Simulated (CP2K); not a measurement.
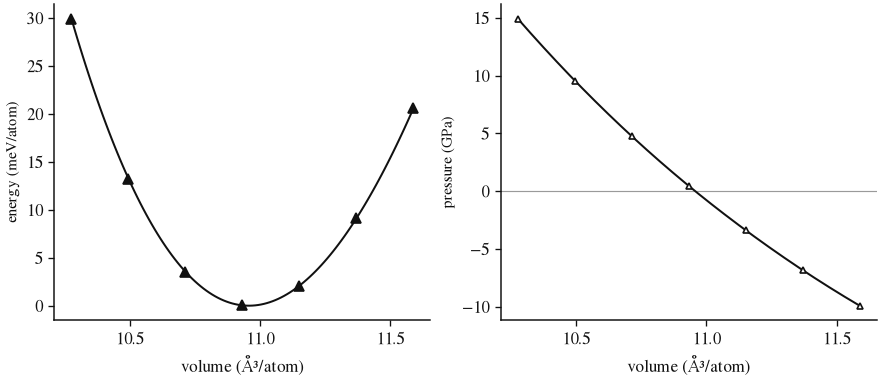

Caption: Energy and pressure against volume for AlNi₃, space group Pm-3m (No. 221).

A third-order Birch–Murnaghan fit gives V0 = 10.96 Å³/atom, B0 = 201 GPa and B′ = 4.6. The energy is 29.88 meV/atom at volume 10.28 Å³/atom and 20.56 meV/atom at 11.59 Å³/atom; the lowest computed point is at volume 10.93 Å³/atom (0.03 meV/atom), in a single well. The pressure falls from 14.92 GPa at volume 10.28 Å³/atom to −9.92 GPa at 11.59 Å³/atom, and changes sign near 10.96 Å³/atom.

How it was computed, with CP2K 2026.2: DFT in Gaussian orbitals with a plane-wave density, collinear spins; energies at scaled volumes of the given cell, shape and fractions fixed, counted from the fit's minimum, third-order Birch-Murnaghan fit. Level: PBEsol, collinear spin.

- k mesh: 8×8×8
- occupations: Fermi–Dirac
- smearing width: 0.0259 eV
- potentials: GTH PBE with UZH TZVP basis (short range sets on d metals)
- density cutoff: 8163 eV
- program settings: ngrids 5, basis sets Ni TZVP-MOLOPT-SR-GTH-q18, basis sets Al TZVP-MOLOPT-PBE-GTH-q3, cutoff ry 600 Ry, rel cutoff ry 60 Ry

Structure:
```
CELL_PARAMETERS angstrom
3.52305 0.00000 0.00000
0.00000 3.52305 0.00000
0.00000 0.00000 3.52305
ATOMIC_POSITIONS crystal
Ni 0.50000 0.50000 0.00000
Ni 0.50000 0.00000 0.50000
Ni 0.00000 0.50000 0.50000
Al 0.00000 0.00000 0.00000
```

Time and hardware: the PBEsol equation of state behind this (4 atoms in its input) took 23 min of wall time on 2 threads of Intel Xeon Platinum 8488C (Sapphire Rapids). The host was shared, so the time is rough.
